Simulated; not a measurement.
# C3H11AlO2: a spread of methods and bases

How do the results and run time of C3H11AlO2 respond when the settings are drawn wide?

Method: the settings change from run to run; program: unnamed code, Gaussian basis.

**1. The relaxed structure**

The structure was relaxed beforehand with PBE0-D4 in a triple-zeta def2 set.

SMILES `C[OH+][Al-]([CH3])([CH3])[OH]`, 17 atoms, charge 0, spin multiplicity 1.

Atoms are counted from 1 here; the program's logs count them from 0.

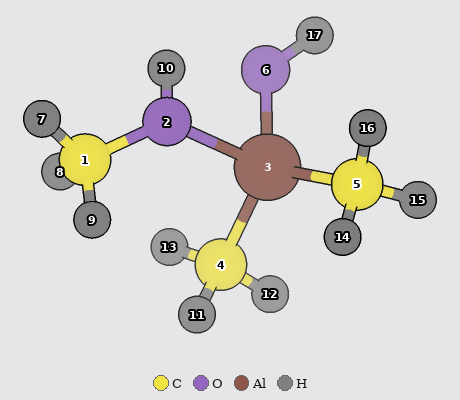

The structure; carbon yellow, oxygen purple, aluminium brown, hydrogen grey; atoms are numbered from 1 in the order of the file.

**2. SVWN5/aug-cc-pVDZ**

Options: relativity set to scalar.

in.yaml

```yaml
crystal:
  periodic: [false, false, false]
  atoms:
    - {symbol: C, position_ang: [1.247850, 1.149640, -1.573441]}
    - {symbol: O, position_ang: [0.510743, 1.260803, -0.356813]}
    - {symbol: Al, position_ang: [-0.268356, -0.250992, 0.685277]}
    - {symbol: C, position_ang: [0.421285, -1.838662, -0.243641]}
    - {symbol: C, position_ang: [-2.202244, 0.062106, 0.789583]}
    - {symbol: O, position_ang: [0.719798, 0.363512, 1.996078]}
    - {symbol: H, position_ang: [1.591277, 2.136899, -1.884925]}
    - {symbol: H, position_ang: [2.094245, 0.470383, -1.459245]}
    - {symbol: H, position_ang: [0.567348, 0.751412, -2.322811]}
    - {symbol: H, position_ang: [1.066605, 1.570804, 0.379371]}
    - {symbol: H, position_ang: [0.062984, -1.919400, -1.276098]}
    - {symbol: H, position_ang: [0.091294, -2.751106, 0.265351]}
    - {symbol: H, position_ang: [1.515343, -1.875929, -0.269127]}
    - {symbol: H, position_ang: [-2.689889, -0.073468, -0.181810]}
    - {symbol: H, position_ang: [-2.687170, -0.638058, 1.478982]}
    - {symbol: H, position_ang: [-2.443703, 1.071927, 1.136276]}
    - {symbol: H, position_ang: [0.383589, 0.509830, 2.877194]}
basis:
  gaussian: {orbitals: aug-cc-pVDZ}
hamiltonian: {xc: {name: SVWN5}, pseudopotentials: {relativity: scalar}}
```

The run is started by

```
$ dft run in.yaml --threads 4 --pin off --events-out ev --progress --plain --max-ram 11315MiB
```

The program printed:

```text
Functional definition: SVWN5
  name "SVWN5"
  cite "Dirac, Proc. Camb. Phil. Soc. 26, 376 (1930) doi:10.1017/S0305004100016108"
  cite "Slater, Phys. Rev. 81, 385 (1951) doi:10.1103/PhysRev.81.385"
  cite "Vosko, Wilk & Nusair, Can. J. Phys. 58, 1200 (1980) doi:10.1139/p80-159"
  exchange = slater_x
  correlation = vwn5_c
2086 factors; their error is unknown
mean field evaluation 1: about -13875.8318 eV, gradient 1.2e2 eV
mean field evaluation 2: about -13746.9353 eV, gradient 2.3e2 eV
mean field evaluation 4: about -13908.3622 eV, gradient 2.3e1 eV
mean field evaluation 8: about -13909.5865 eV, gradient 2.9e-1 eV
mean field evaluation 16: about -13909.5295 eV, gradient 4.2e-4 eV
mean field -13909.52954631 eV, -511.1657826090 hartree, gradient 4.9e-5 eV, S^2 0.000000; 0 other end points of the search recorded, 0 dependent functions left out
reference -13909.52965631 eV, -511.1657866516 hartree; 29, 29 occupied and 212, 212 virtual orbitals, 2086 factors
Total energy: -13909.52965631 eV, -511.1657866516 hartree
Relativity: scalar
```

It took 2.1 s on 4 threads of Arm Neoverse V2, shared host; peak memory 0.39 GiB.

**3. BHLYP/cc-pVDZ**

Set apart from the defaults: atoms shaken by 0.03 Å, D3(BJ) with three-body dispersion.

in.yaml

```yaml
crystal:
  periodic: [false, false, false]
  atoms:
    - {symbol: C, position_ang: [1.229094, 1.163975, -1.555082]}
    - {symbol: O, position_ang: [0.478514, 1.291189, -0.377018]}
    - {symbol: Al, position_ang: [-0.274622, -0.278518, 0.664785]}
    - {symbol: C, position_ang: [0.439191, -1.836408, -0.275795]}
    - {symbol: C, position_ang: [-2.182802, 0.082648, 0.807651]}
    - {symbol: O, position_ang: [0.731516, 0.352387, 2.023313]}
    - {symbol: H, position_ang: [1.598697, 2.107864, -1.890403]}
    - {symbol: H, position_ang: [2.077493, 0.424845, -1.485910]}
    - {symbol: H, position_ang: [0.629913, 0.791221, -2.300575]}
    - {symbol: H, position_ang: [1.051181, 1.583873, 0.398564]}
    - {symbol: H, position_ang: [0.046774, -1.966823, -1.250872]}
    - {symbol: H, position_ang: [0.076402, -2.706906, 0.310366]}
    - {symbol: H, position_ang: [1.469325, -1.868270, -0.268940]}
    - {symbol: H, position_ang: [-2.675187, -0.061614, -0.185482]}
    - {symbol: H, position_ang: [-2.729944, -0.665403, 1.509014]}
    - {symbol: H, position_ang: [-2.424802, 1.093243, 1.132942]}
    - {symbol: H, position_ang: [0.363268, 0.519577, 2.865446]}
basis:
  gaussian: {orbitals: cc-pVDZ}
hamiltonian: {xc: {name: BHLYP}, dispersion: d3bjatm}
output: {forces: true}
```

Launched as before.

The program printed, cut to the lines that bear on the results:

```text
Functional definition: BHLYP
  name "BHLYP"
  cite "Becke, J. Chem. Phys. 98, 1372 (1993) doi:10.1063/1.464304"
  cite "Becke, Phys. Rev. A 38, 3098 (1988) doi:10.1103/PhysRevA.38.3098"
  cite "Lee, Yang & Parr, Phys. Rev. B 37, 785 (1988) doi:10.1103/PhysRevB.37.785"
[...]
1302 factors; integrals over basis functions are off by at most 1.3e-3 eV
[...]
mean field -13979.39507320 eV, -513.7332933657 hartree, gradient 5.7e-5 eV, S^2 0.000000; 0 other end points of the search recorded, 0 dependent functions left out
[...]
reference -13979.39527435 eV, -513.7333007580 hartree; 29, 29 occupied and 114, 114 virtual orbitals, 1302 factors
Total energy: -13979.84877883 eV, -513.7499667401 hartree
Atom 0 at     1.229094     1.163975    -1.555082 Å, force     2.411906    -0.720556     1.082053 eV/Å
[...]
Atom 7 at     2.077493     0.424845    -1.485910 Å, force    -0.693263     0.802328     0.363006 eV/Å
Atom 8 at     0.629913     0.791221    -2.300575 Å, force    -1.943590    -0.924373    -1.795443 eV/Å
Atom 9 at     1.051181     1.583873     0.398564 Å, force    -0.983358    -0.467985    -1.210829 eV/Å
Atom 10 at     0.046774    -1.966823    -1.250872 Å, force    -0.356829    -0.124881    -1.341012 eV/Å
Atom 11 at     0.076402    -2.706906     0.310366 Å, force     0.207880     0.190040    -0.206139 eV/Å
Atom 12 at     1.469325    -1.868270    -0.268940 Å, force     2.643463    -0.133717    -0.128300 eV/Å
Atom 13 at    -2.675187    -0.061614    -0.185482 Å, force     0.249434     0.104914     0.522555 eV/Å
Atom 14 at    -2.729944    -0.665403     1.509014 Å, force     0.888331     1.233717    -0.994999 eV/Å
Atom 15 at    -2.424802     1.093243     1.132942 Å, force    -0.040693     0.167622     0.169101 eV/Å
Atom 16 at     0.363268     0.519577     2.865446 Å, force    -0.424130     0.205918     0.990042 eV/Å
Dipole moment:     0.267579     0.400864    -0.367926 e Å
```

Wall time 2.4 s (4 threads of Arm Neoverse V2, shared host); peak memory 0.34 GiB.

Largest force 2.993 eV/Å, dipole 2.91 D.

**4. SVWN5/6-31++G****

in.yaml

```yaml
crystal:
  periodic: [false, false, false]
  atoms:
    - {symbol: C, position_ang: [1.247850, 1.149640, -1.573441]}
    - {symbol: O, position_ang: [0.510743, 1.260803, -0.356813]}
    - {symbol: Al, position_ang: [-0.268356, -0.250992, 0.685277]}
    - {symbol: C, position_ang: [0.421285, -1.838662, -0.243641]}
    - {symbol: C, position_ang: [-2.202244, 0.062106, 0.789583]}
    - {symbol: O, position_ang: [0.719798, 0.363512, 1.996078]}
    - {symbol: H, position_ang: [1.591277, 2.136899, -1.884925]}
    - {symbol: H, position_ang: [2.094245, 0.470383, -1.459245]}
    - {symbol: H, position_ang: [0.567348, 0.751412, -2.322811]}
    - {symbol: H, position_ang: [1.066605, 1.570804, 0.379371]}
    - {symbol: H, position_ang: [0.062984, -1.919400, -1.276098]}
    - {symbol: H, position_ang: [0.091294, -2.751106, 0.265351]}
    - {symbol: H, position_ang: [1.515343, -1.875929, -0.269127]}
    - {symbol: H, position_ang: [-2.689889, -0.073468, -0.181810]}
    - {symbol: H, position_ang: [-2.687170, -0.638058, 1.478982]}
    - {symbol: H, position_ang: [-2.443703, 1.071927, 1.136276]}
    - {symbol: H, position_ang: [0.383589, 0.509830, 2.877194]}
basis:
  gaussian: {orbitals: "6-31++G**"}
hamiltonian: {xc: {name: SVWN5}}
output: {forces: true}
```

Same command.

The program printed, cut to the lines that bear on the results:

```text
Functional definition: SVWN5
  name "SVWN5"
  cite "Dirac, Proc. Camb. Phil. Soc. 26, 376 (1930) doi:10.1017/S0305004100016108"
  cite "Slater, Phys. Rev. 81, 385 (1951) doi:10.1103/PhysRev.81.385"
  cite "Vosko, Wilk & Nusair, Can. J. Phys. 58, 1200 (1980) doi:10.1139/p80-159"
[...]
1813 factors; their error is unknown
[...]
mean field -13894.62718102 eV, -510.6181307860 hartree, gradient 2.5e-5 eV, S^2 0.000000; 0 other end points of the search recorded, 0 dependent functions left out
[...]
reference -13894.62727197 eV, -510.6181341283 hartree; 29, 29 occupied and 155, 155 virtual orbitals, 1813 factors
Total energy: -13894.62727197 eV, -510.6181341283 hartree
Atom 0 at     1.247850     1.149640    -1.573441 Å, force    -0.237693     0.022456     0.398919 eV/Å
Atom 1 at     0.510743     1.260803    -0.356813 Å, force    -0.429848    -0.274645    -0.582798 eV/Å
[...]
Atom 7 at     2.094245     0.470383    -1.459245 Å, force     0.352457    -0.318848     0.043006 eV/Å
Atom 8 at     0.567348     0.751412    -2.322811 Å, force    -0.282472    -0.171731    -0.307909 eV/Å
Atom 9 at     1.066605     1.570804     0.379371 Å, force     0.454834     0.249753     0.799715 eV/Å
Atom 10 at     0.062984    -1.919400    -1.276098 Å, force    -0.146049     0.005365    -0.353462 eV/Å
Atom 11 at     0.091294    -2.751106     0.265351 Å, force    -0.124320    -0.283330     0.195681 eV/Å
Atom 12 at     1.515343    -1.875929    -0.269127 Å, force     0.392250     0.008315     0.007381 eV/Å
Atom 13 at    -2.689889    -0.073468    -0.181810 Å, force    -0.126117    -0.056107    -0.343862 eV/Å
Atom 14 at    -2.687170    -0.638058     1.478982 Å, force    -0.137654    -0.252031     0.235153 eV/Å
Atom 15 at    -2.443703     1.071927     1.136276 Å, force    -0.055993     0.355979     0.118804 eV/Å
Atom 16 at     0.383589     0.509830     2.877194 Å, force    -0.267278     0.165615     0.788027 eV/Å
Dipole moment:     0.284435     0.413781    -0.332947 e Å
```

Wall time 1.6 s (4 threads of Arm Neoverse V2, shared host); peak memory 0.26 GiB.

Largest force 0.953 eV/Å, dipole 2.89 D.

**5. r2SCAN50/def2-TZVPP**

This run has density fitting with cc-pVTZ-jkfit, D3(BJ) dispersion, high accuracy, the search for lower states set to off.

in.yaml, as its differences from that of step 4:

```diff
@@ -21,4 +21,6 @@
 basis:
-  gaussian: {orbitals: "6-31++G**"}
-hamiltonian: {xc: {name: SVWN5}}
+  gaussian: {orbitals: def2-TZVPP, fitting: {mean_field: cc-pVTZ-jkfit}}
+hamiltonian: {xc: {name: r2SCAN50}, dispersion: d3bj}
+accuracy: high
+scf: {lower_state_search: off}
 output: {forces: true}
```

Same command.

The program printed, cut to the lines that bear on the results:

```text
Warning: the engine holds no damping parameters fitted to this dispersion correction and functional, so the run takes those fitted to r2scan50 beside the three-body term, which d3bj leaves out (hamiltonian.dispersion, under Limitations)
Functional definition: r2SCAN50
  name "r2SCAN50"
  cite "Bursch, Neugebauer, Ehlert & Grimme, J. Chem. Phys. 156, 134105 (2022) doi:10.1063/5.0086040"
  cite "Furness, Kaplan, Ning, Perdew & Sun, J. Phys. Chem. Lett. 11, 8208 (2020) doi:10.1021/acs.jpclett.0c02405"
  cite "Furness, Kaplan, Ning, Perdew & Sun, J. Phys. Chem. Lett. 11, 9248 (2020) doi:10.1021/acs.jpclett.0c03077"
  parent r2scan
[...]
846 factors; integrals over basis functions are off by at most 8.1e-1 eV
[...]
mean field -13980.80761307 eV, -513.7852032485 hartree, gradient 5.4e-8 eV, S^2 0.000000; 0 other end points of the search recorded, 0 dependent functions left out
[...]
reference -13980.80761380 eV, -513.7852032755 hartree; 29, 29 occupied and 322, 322 virtual orbitals, 846 factors
[...]
Atom 7 at     2.094245     0.470383    -1.459245 Å, force    -0.294084     0.222031     0.000258 eV/Å
Atom 8 at     0.567348     0.751412    -2.322811 Å, force     0.209878     0.127555     0.254316 eV/Å
Atom 9 at     1.066605     1.570804     0.379371 Å, force    -0.412329    -0.216391    -0.565649 eV/Å
Atom 10 at     0.062984    -1.919400    -1.276098 Å, force     0.106184     0.021773     0.291972 eV/Å
Atom 11 at     0.091294    -2.751106     0.265351 Å, force     0.098781     0.256062    -0.151882 eV/Å
Atom 12 at     1.515343    -1.875929    -0.269127 Å, force    -0.313885     0.009261     0.003235 eV/Å
Atom 13 at    -2.689889    -0.073468    -0.181810 Å, force     0.137769     0.041524     0.281908 eV/Å
Atom 14 at    -2.687170    -0.638058     1.478982 Å, force     0.129510     0.204790    -0.198506 eV/Å
Atom 15 at    -2.443703     1.071927     1.136276 Å, force     0.064590    -0.293529    -0.099983 eV/Å
Atom 16 at     0.383589     0.509830     2.877194 Å, force     0.266033    -0.121112    -0.665337 eV/Å
Dipole moment:     0.325030     0.458152    -0.345355 e Å
Checks for a lower state left out: stability, starts, cluster_reference, orbital_swaps, neighbouring_geometries, increment
```

It took 12 s on 4 threads of Arm Neoverse V2, shared host; peak memory 0.82 GiB.

Largest force 0.733 eV/Å, dipole 3.17 D.

(Part 1 of 2 ends here.)
